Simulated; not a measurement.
# How many bands does the GW gap of Al2ZnO4 (Gahnite) need?, part 2 of 2

Wanted: a G0W0 gap for Al2ZnO4 (Gahnite) that is converged in bands and cutoff, or an estimate of the limit.

G0W0 on LDA, plane waves, PAW; PAW set soft_1. Known limits of the many-body steps: not at the basis limit; d shell near the gap, gap tends to lie low; coarse k mesh.

So far. Step 4 (724 empty bands, screening to 180 eV): Against the run with 4×4×4 mesh, 336 empty bands, screening to 108 eV, PAW set soft_1 files, the gap moves by +0.11 eV. Step 5 (Changing the k mesh: 2×2×2 mesh, 336 empty bands …): Against the run with 4×4×4 mesh, 336 empty bands, screening to 108 eV, PAW set soft_1 files, the gap moves by −0.03 eV.

## (6) Changing the frequency model: 4×4×4 mesh, 724 empty bands, screening to 180 eV, plasmon pole, PAW set soft_1 files

A plasmon pole stands in for the full frequency dependence of the screening; this run shows what that costs in accuracy. Bands and cutoff differ from the step before, so it is read against an earlier run that matches them.

File input.yaml:

```yaml
crystal:
  lattice:
    - [0.0, 4.0427, 4.0427]
    - [4.0427, 0.0, 4.0427]
    - [4.0427, 4.0427, 0.0]
  atoms:
    - { symbol: Al, position: [0.125, 0.125, 0.125] }
    - { symbol: Al, position: [0.625, 0.125, 0.125] }
    - { symbol: Al, position: [0.125, 0.125, 0.625] }
    - { symbol: Al, position: [0.125, 0.625, 0.125] }
    - { symbol: Zn, position: [0.75, 0.75, 0.75] }
    - { symbol: Zn, position: [0.5, 0.5, 0.5] }
    - { symbol: O, position: [0.8894, 0.8894, 0.8894] }
    - { symbol: O, position: [0.9182, 0.3606, 0.3606] }
    - { symbol: O, position: [0.8894, 0.8894, 0.3318] }
    - { symbol: O, position: [0.3606, 0.9182, 0.3606] }
    - { symbol: O, position: [0.3318, 0.8894, 0.8894] }
    - { symbol: O, position: [0.3606, 0.3606, 0.3606] }
    - { symbol: O, position: [0.8894, 0.3318, 0.8894] }
    - { symbol: O, position: [0.3606, 0.3606, 0.9182] }
kpoints:
  mp_grid: { grid: [4, 4, 4] }
hamiltonian:
  xc: lda
  pseudopotentials: { kind: paw, paw: { folder: soft_1 }, xc_functional: pbe }
scf:
  occupations: { method: fixed }
gw:
  n_empty_bands: 724
  ecut_chi: 180.0
  qp_bands: [v4, c4]
  qp_kpoints: band_edges
  screening: { model: godby_needs }
```

Run with:

```bash
> dft run input.yaml --threads 3 --pin off --max-ram 92160MiB --backend cuda --events-out ev --progress --plain --runs-dir out --devices 1 --max-vram 13GiB
```

Numbers of over 12 decimals in the logs are rounded to 6 here.

The program printed:

```text
GPUs: using 1 of 1 available (devices: 1).
[...]
GPU FFT provider: cuFFT
GPU libraries: cuBLAS 13.8.2, cuFFT 12.4.0, cuSOLVER 12.3.4
Crystal: 14 atoms, lattice volume = 132.143 Å³
Basis set: ecut = 420 eV, 2637 PW (Γ)
Bands: 56, of which v1, the nominal top of the filled ones, is band 42 counted from 1 (41 counted from 0)
Symmetry: 48 space group operations
[...]
k-points: 8 of 64
[...]
0    46     14.7737    -8.3429    -4.1684   -13.8506  0.8574    16.1201    16.1130  root
[...]
7    43     13.9891   -11.5097    -4.2049   -17.3824  0.8355    15.6715    15.6569  root
     7    44     13.9891   -11.5097    -4.2049   -17.3824  0.8355    15.6715    15.6569  root
     7    45     15.5665   -10.3309    -4.3324   -16.2053  0.8383    17.1174    17.1085  root
     7    46     15.5665   -10.3309    -4.3324   -16.2053  0.8383    17.1174    17.1085  root
[key lines of the parts left out:]
SCF converged after 9 iterations
Free energy (F): -13004.661173 eV
Fermi energy:    7.098481 eV
```

Run time: 60 s. Hardware: 1 × NVIDIA H100 80GB HBM3 (shared by 6 runs) with 3 threads of AMD EPYC 7R13 (Zen 3), shared host; peak memory 5.3 GiB.

Numbers from this step:

| Quantity | Value |
| --- | --- |
| bands summed | 766 |
| plasmon-pole fit frequency | 29.61 eV |
| RPA ε∞ on this mesh (eigenvalues) | 3.363, 3.363, 3.363 |
| plane waves in the screening matrix | 725 |
| G0W0 gap on the mesh | 6.562 eV |
| k of the valence top | 0, 0, 0 |
| k of the conduction bottom | 0, 0, 0 |
| starting gap on the mesh | 4.017 eV |
| least direct G0W0 gap on the computed points | 6.562 eV |

Against the run with 4×4×4 mesh, 724 empty bands, screening to 180 eV, PAW set soft_1 files, the gap moves by −0.03 eV.

## (7) Changing the files and raising the bands: 4×4×4 mesh, 1074 empty bands, screening to 234 eV, hard PAW files

Other atomic data (hard PAW) test the pseudisation: the cutoff goes from 420 to 930 eV and the valence electrons from 84 to 132, which opens shells that were frozen. Bands and screening cutoff change too, so the step is no clean test of the files.

This step: G0W0 on LDA, plane waves, PAW.

input.yaml, as its differences from that of step 6:

```diff
@@ -24,3 +24,3 @@
   xc: lda
-  pseudopotentials: { kind: paw, paw: { folder: soft_1 }, xc_functional: pbe }
+  pseudopotentials: { kind: paw, source: dft }
 scf:
@@ -28,6 +28,6 @@
 gw:
-  n_empty_bands: 724
-  ecut_chi: 180.0
+  n_empty_bands: 1074
+  ecut_chi: 234.0
   qp_bands: [v4, c4]
   qp_kpoints: band_edges
-  screening: { model: godby_needs }
+  screening: { model: contour_deformation }
```

The program printed:

```text
GPUs: using 1 of 1 available (devices: 1).
[...]
GPU FFT provider: cuFFT
GPU libraries: cuBLAS 13.8.2, cuFFT 12.4.0, cuSOLVER 12.3.4
Crystal: 14 atoms, lattice volume = 132.143 Å³
Basis set: ecut = 930 eV, 8609 PW (Γ)
Bands: 80, of which v1, the nominal top of the filled ones, is band 66 counted from 1 (65 counted from 0)
Symmetry: 48 space group operations
[...]
k-points: 8 of 64
[...]
0    70     16.4783    -8.3144    -4.3036   -13.8314  0.8479    17.7019    17.6917  root
[...]
7    67     15.7173   -11.4933    -4.4695   -17.3736  0.8223    17.1429    17.1280  root
     7    68     15.7173   -11.4933    -4.4695   -17.3736  0.8223    17.1429    17.1280  root
     7    69     17.2872   -10.3156    -4.5460   -16.1957  0.8256    18.6367    18.6212  root
     7    70     17.2872   -10.3156    -4.5460   -16.1957  0.8256    18.6367    18.6212  root
[key lines of the parts left out:]
SCF converged after 9 iterations
Free energy (F): -28907.276806 eV
Fermi energy:    8.811658 eV
```

It took 2.4 min on 1 × NVIDIA H100 80GB HBM3 (shared by 6 runs) with 3 threads; peak memory 4.9 GiB.

This step gave:

* bands summed: 1140
* RPA ε∞ on this mesh (eigenvalues): 3.384, 3.384, 3.384
* plane waves in the screening matrix: 1067
* G0W0 gap on the mesh: 6.615 eV
* k of the valence top: 0, 0, 0
* k of the conduction bottom: 0, 0, 0
* starting gap on the mesh: 4.029 eV
* least direct G0W0 gap on the computed points: 6.615 eV

Against the run with 4×4×4 mesh, 724 empty bands, screening to 180 eV, PAW set soft_1 files, the gap moves by +0.03 eV.

## (8) The runs together

Times are wall times on 1 × NVIDIA H100 80GB HBM3 (shared by 6 runs) with 3 threads of AMD EPYC 7R13 (Zen 3), shared host, good to a factor of about two.

| mesh | files | frequency | bands summed | cutoff (eV) | start (eV) | G0W0 (eV) | time | host memory (GiB) |
| --- | --- | --- | --- | --- | --- | --- | --- | --- |
| 4×4×4 | PAW set soft_1 | contour deformation | 161 | 54 | 4.017 | 6.551 | 15 s | 1.1 |
| 4×4×4 | PAW set soft_1 | contour deformation | 378 | 108 | 4.017 | 6.483 | 21 s | 1.5 |
| 4×4×4 | PAW set soft_1 | contour deformation | 766 | 180 | 4.017 | 6.590 | 36 s | 2.4 |
| 2×2×2 | PAW set soft_1 | contour deformation | 378 | 108 | 4.007 | 6.453 | 12 s | 1.2 |
| 4×4×4 | PAW set soft_1 | plasmon pole | 766 | 180 | 4.017 | 6.562 | 60 s | 5.3 |
| 4×4×4 | hard PAW | contour deformation | 1140 | 234 | 4.029 | 6.615 | 2.4 min | 4.9 |

How the two edges are built up, in eV (the quasiparticle level is the starting level plus Σx plus Σc less Vxc):

| run | edge | start | Σx | Σc | Vxc | Z | QP |
| --- | --- | --- | --- | --- | --- | --- | --- |
| 161 bands | valence top | 7.10 | -30.86 | 4.90 | -24.98 | 0.80 | 6.12 |
| 161 bands | conduction bottom | 11.12 | -11.10 | -3.57 | -16.23 | 0.85 | 12.68 |
| 378 bands | valence top | 7.10 | -30.86 | 4.80 | -24.98 | 0.79 | 6.03 |
| 378 bands | conduction bottom | 11.12 | -11.10 | -3.73 | -16.23 | 0.84 | 12.51 |
| 766 bands | valence top | 7.10 | -30.86 | 4.59 | -24.98 | 0.79 | 5.82 |
| 766 bands | conduction bottom | 11.12 | -11.10 | -3.83 | -16.23 | 0.84 | 12.41 |

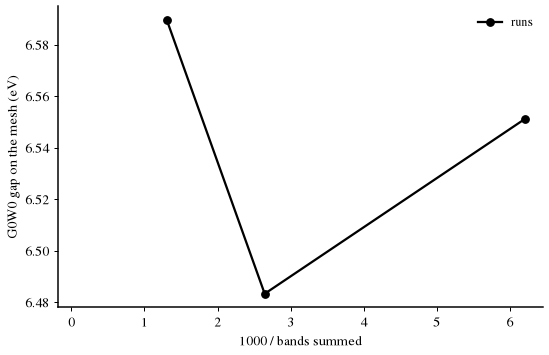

The gap against one over the number of bands.

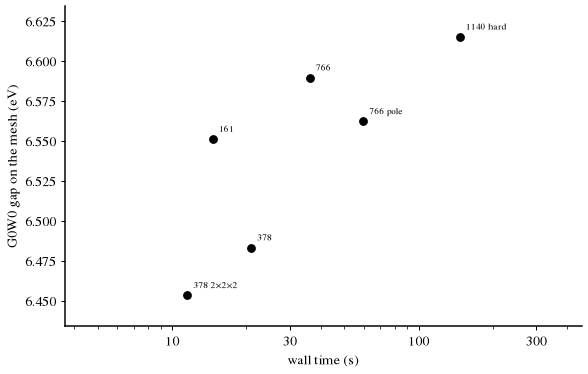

Result against wall time.

## (9) Outcome

| Quantity | Value |
| --- | --- |
| 161 bands, 54 eV | 6.551 eV |
| 378 bands, 108 eV | 6.483 eV |
| 766 bands, 180 eV | 6.590 eV |
| mesh and start | 4×4×4, LDA |

In words: From 161 to 766 bands the gap moves by +0.04 eV while the time grows 2.5-fold. Σc changes by −0.31 eV at the valence top and −0.27 eV at the conduction bottom, so the levels themselves move more than the gap between them. The gap turns back along the series, so no limit is drawn from it. On the 2×2×2 mesh in place of 4×4×4 the gap differs by −0.03 eV, of which −0.01 eV is already in the start. The plasmon-pole model gives −0.03 eV against contour deformation, 1 % of the correction, and saved no time in this program. With hard PAW files and 1140 bands the gap is 6.62 eV. A d shell, filled or nearly so, lies near the gap. One-shot GW converges very slowly in bands there, not always from below, and on a semilocal start the gap tends to come out low; starts rich in exact exchange can overshoot instead.

[Paths, hosts, dates, memory and timing lines, banners, echoed tables and standing remarks are left out of the program output.]

[Logs are printed without paths, hosts, clocks, repeated set-up lines and the standing remarks that a program may print on its own settings, such as how far it seeks lower states.]

[Runs of the session that timed out or met a known fault of the program may be left out.]

[Cells called generated may have been cut or substituted from an entry of the Crystallography Open Database or the Materials Project.]

[Hosts, paths, dates, database ids (printed as entryN), source tags and the programs' standing remarks are cut or masked in the printed files.]
